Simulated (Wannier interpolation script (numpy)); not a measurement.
# SrTl: spin Hall effect against filling

SrTl, cubic, space group Pm3̄m (No. 221), a = 4.032 Å. The sum runs over 76 × 76 × 76 k-points of a Wannier model, built from a PBE run with spin–orbit coupling in Quantum ESPRESSO on 4 × 4 × 4 points, with Fermi occupations at 300 K. σ^z_xy is the flow along x of spin along z, driven by a field along y. Values are in (ħ/e) S/cm and double in the other common unit, ħ/2e. In this cubic crystal one number holds for every such set of perpendicular axes, up to the sign.

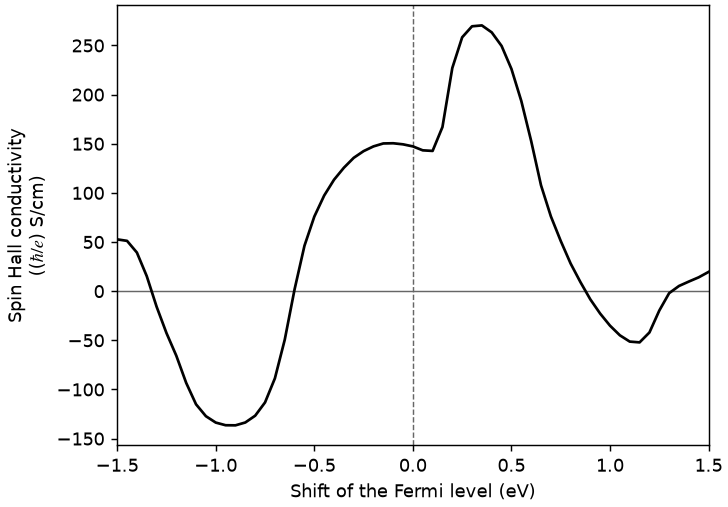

At the Fermi level the spin Hall conductivity is 147 (ħ/e) S/cm. Within 0.1 eV to either side it stays between 143 and 150 (ħ/e) S/cm. The curve lies farthest from zero at +0.35 eV, with 270 (ħ/e) S/cm. The unnamed code, with its own potentials, gives 112 (ħ/e) S/cm for the same cell, so the digits say more than the method can. Small kinks in the curve can come from the finite mesh. The shift moves the filling alone; the bands stay those of the pure crystal. Impurity scattering (skew scattering, side jump) isn't included.

Unless a measurement is named, the values are calculated.

Measured cost of this study's runs, whether or not they are used above (PBE, spin-orbit, SrTl, 2 atoms, cutoff 789.1 eV), on shared hosts:

| program | run | k-mesh | hardware | wall time |
| --- | --- | --- | --- | --- |
| Quantum ESPRESSO's pw.x | SCF | 5×5×5 | 2 MPI ranks of Arm Neoverse V1 | 26 s |
| Quantum ESPRESSO's pw.x | states at fixed density | 4×4×4 | 2 MPI ranks of Arm Neoverse V1 | 4.3 min |
| Wannier interpolation script | sums over meshes up to 76×76×76 | 4×4×4 | 2 threads of Arm Neoverse V1 | 27 s |

Each time is that of one step. Some steps read the files of earlier runs, which need not all be listed here.
